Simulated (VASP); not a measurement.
# Ga2SbP: pressure against volume scale, fitted and tested on a withheld row

System: Ga2SbP, 1 Sb, 2 Ga and 1 P in the cell, space group C2. It takes the structure of COD entry 9008846, GaP (space group 216 there), with some of its atoms replaced by other elements, volume scaled by an estimate. From the study “A VASP study of Ga2SbP (r2SCAN): structure first, properties next”.

Method: r2SCAN; plane waves and PAW (Sb, Ga_d, P); invented cell (VASP 6.6.1). Settings shared by all rows: PAW datasets (Sb, Ga_d, P), PAW release PBE 64, 5×5×4 k-mesh, ENCUT 400 eV, ISMEAR 0, SIGMA 0.05 eV. Semilocal functionals usually underestimate gaps. All values are for a static lattice at zero temperature.

The table, with one value held back:

| volume scale | pressure (GPa) |
| --- | --- |
| 0.94 | 4.851 |
| 0.96 | 3.027 |
| 0.98 | 1.416 |
| 1 | -0.021 |
| 1.02 | -1.269 |
| 1.04 | ? |
| 1.06 | -3.463 |

What pressure should the row at volume scale = 1.04 hold? Fit a suitable law to the other rows.

**Law.** The bulk modulus is B = −dP/d ln V, and it changes with volume, so the pressure is fitted as a parabola in u = ln(V/1). In symbols, P = c0 + c1 u + c2 u², with pressure in GPa.

**Fit.** Least squares on 6 rows gives c0 = -0.01477, c1 = -68.3698 and c2 = 161.466.

| volume scale | u | computed | fit | computed − fit |
| --- | --- | --- | --- | --- |
| 0.94 | -0.061875 | 4.851 | 4.8338 | 0.0172 |
| 0.96 | -0.040822 | 3.027 | 3.0453 | -0.0183 |
| 0.98 | -0.020203 | 1.416 | 1.4324 | -0.0164 |
| 1 | 0 | -0.021 | -0.0148 | -0.0062 |
| 1.02 | 0.019803 | -1.269 | -1.3054 | 0.0364 |
| 1.06 | 0.058269 | -3.463 | -3.4504 | -0.0126 |

At V = 1, where u = 0, the slope gives B = −dP/d ln V = 68.4 GPa. The fit crosses zero pressure at u = -2.2e-4, V = 0.9998.

Shape and fractional positions are held, so this modulus can lie above that of a cell free to relax.

**Prediction.** At volume scale = 1.04, u = 0.039221, so the law predicts -2.4479 GPa. The computed value is -2.405 GPa, 0.0429 above the prediction (1.8 % of it). The row lies between fitted rows, so this is an interpolation. The miss is 2.1 times the rms residual of the fit, 0.0201.

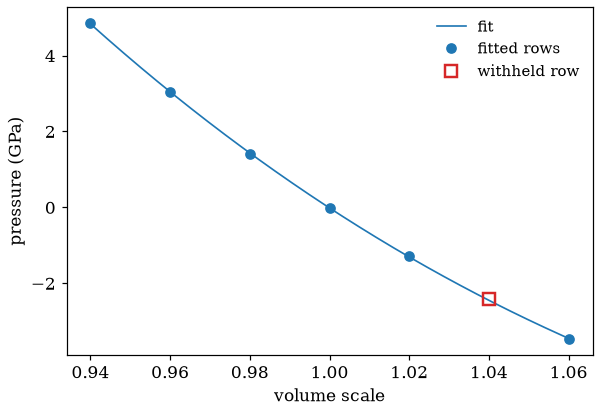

The rows, the fitted law and the withheld row.

Wall times in the study that this comes from, which may hold more runs than are used here (VASP, SCF, r2SCAN, Ga2SbP, 4 atoms, k-mesh 5×5×4, cutoff 400 eV): 7 runs, 62 to 73 s each, on 2 MPI ranks of Intel Xeon Platinum 8375C at 2.90GHz (Ice Lake), shared host.

[Hosts, paths, dates, database ids (printed as entryN), source tags and the programs' standing remarks are cut or masked in the printed files.]

[A measured line is paired with the nearest computed mode of its activity, which favours agreement.]

[In band tables of VASP the shares of atoms and orbitals are scaled to a sum of 1 inside the atoms' spheres.]
